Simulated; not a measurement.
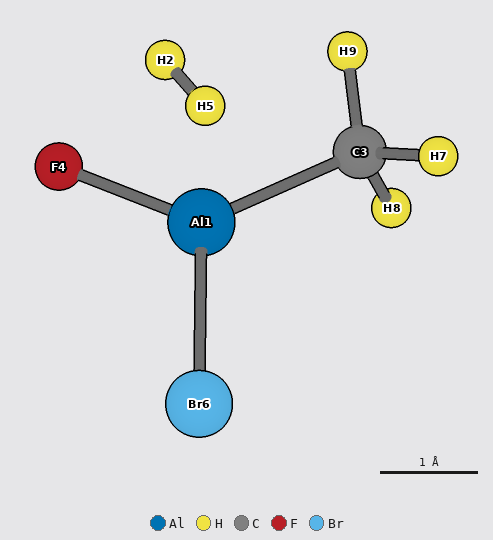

The structure as given in the input (ball-and-stick view, seen at a tilt; atoms are numbered from 1 in the order of the input). Sticks mark near contacts.

**CH5AlBrF: single-point calculation**

- system: CH5AlBrF
- method: RKS PBE0-D4/def2-TZVPP

The geometry is the product side of a reaction. The reaction was set up to form Al1–Br6 and H2–H5 and to break Al1–H2 and H5–Br6 (atoms counted from 1 in the order of the input); sticks are drawn by distance alone. The geometry comes from this level: PBE0-D4/def2-TZVP.

### Input
```yaml
crystal:
  periodic: [false, false, false]
  atoms:
    - {symbol: Al, position_ang: [-0.541678, 0.573457, 0.303049]}
    - {symbol: H, position_ang: [-0.080705, 0.713967, -1.995831]}
    - {symbol: C, position_ang: [0.327970, -1.119944, 0.612736]}
    - {symbol: F, position_ang: [-2.064088, 0.649258, -0.326947]}
    - {symbol: H, position_ang: [0.534680, 1.058365, -1.729237]}
    - {symbol: Br, position_ang: [0.311720, 2.513340, 1.076777]}
    - {symbol: H, position_ang: [1.410194, -1.036906, 0.486057]}
    - {symbol: H, position_ang: [0.147881, -1.459497, 1.637072]}
    - {symbol: H, position_ang: [-0.046074, -1.892039, -0.063676]}
basis:
  gaussian: {orbitals: def2-TZVPP}
hamiltonian: {xc: pbe0, dispersion: d4}
output: {orbitals: {seedname: orbitals}}
```

Hardware: 4 threads of Arm Neoverse V2, 23 GiB of memory available, shared host.

Launch command:
```bash
dft run in.yaml --threads 4 --pin off --events-out ev --progress --plain --max-ram 9574MiB
```

### Log
```
Functional definition: PBE0
  name "PBE0"
  cite "Adamo & Barone, J. Chem. Phys. 110, 6158 (1999) doi:10.1063/1.478522"
  cite "Perdew, Burke & Ernzerhof, Phys. Rev. Lett. 77, 3865 (1996) doi:10.1103/PhysRevLett.77.3865"
  parent pbe
  parameter a = 0.25
  parameter kappa = 0.804
  parameter beta = 0.06672455060314922
  exchange = (1 - a)*pbe_x(kappa = kappa, mu = beta*pi^2/3) + a*exact_x
  correlation = pbe_c(beta = beta)
1344 factors; their error is unknown
mean field evaluation 1: about -80461.1573 eV, gradient 6.2e1 eV
mean field evaluation 2: about -80455.6800 eV, gradient 8.1e1 eV
mean field evaluation 4: about -80468.5517 eV, gradient 4.2e0 eV
mean field evaluation 8: about -80468.5860 eV, gradient 3.0e-2 eV
mean field evaluation 16: about -80469.0341 eV, gradient 3.2e-5 eV
mean field -80469.03406274 eV, -2957.1824579353 hartree, gradient 3.2e-5 eV, S^2 0.000000; 0 other end points of the search recorded, 0 dependent functions left out
reference -80469.03409420 eV, -2957.1824590916 hartree; 34, 34 occupied and 188, 188 virtual orbitals, 1344 factors
Total energy: -80469.17823935 eV, -2957.1877563281 hartree
```

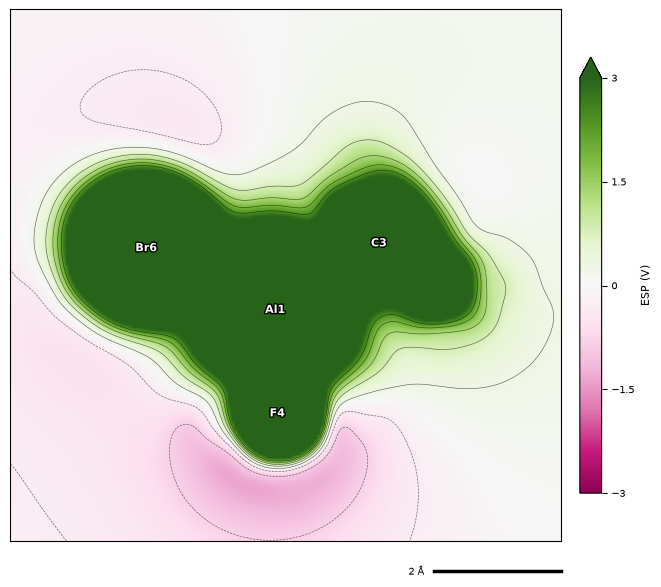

Electrostatic potential on the plane of atoms C3, Al1 and Br6. Atoms in the plane: Al, C, F and Br.

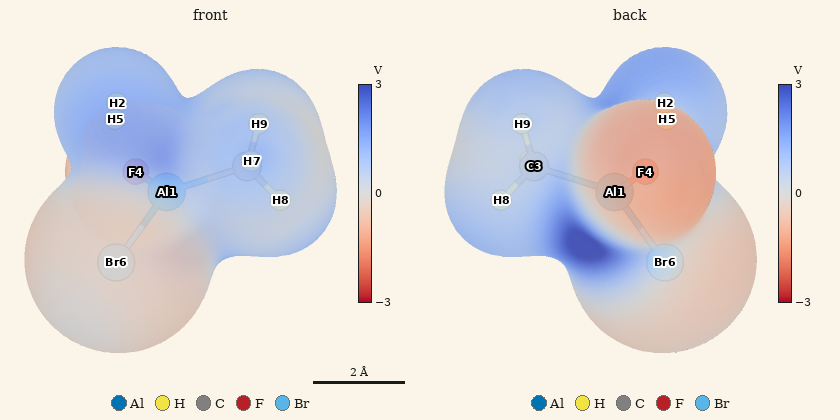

The molecular electrostatic potential painted on the density surface at 0.002 e/bohr³, seen face on and from behind; red is negative and blue positive.

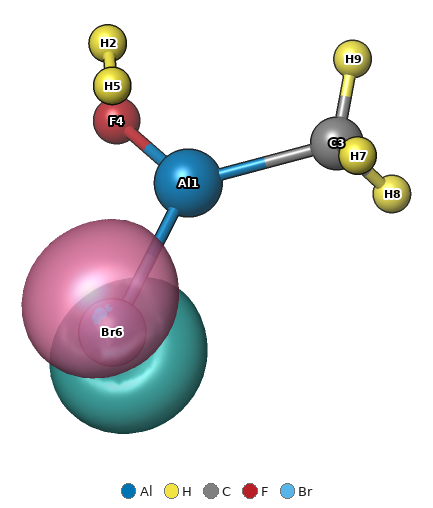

One frontier orbital at ±0.2 Å⁻³ᐟ² (teal and pink are the two phases), seen at a tilt. The HOMO−1, at −8.71 eV.

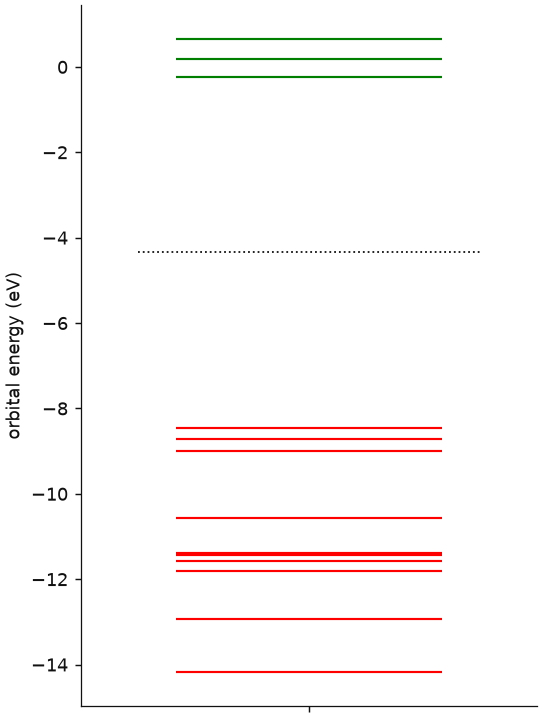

Orbital energies near the frontier; the dotted line parts filled from empty levels, and levels within 0.02 eV of each other stand side by side. Highest filled −8.46 eV, lowest empty −0.23 eV, 8.23 eV apart.

### Key numbers

| quantity | value |
| --- | --- |
| outcome | converged |
| total energy | −80469.1782 eV |
| mean-field energy | −80469.0341 eV |
| dispersion energy | −0.1441 eV |
| SCF solution under orbital rotations | stable |
| HOMO | −8.46 eV |
| LUMO | −0.23 eV |
| wall time | 2.9 s (CPU time 11 s) |
| peak memory | 0.56 GiB |
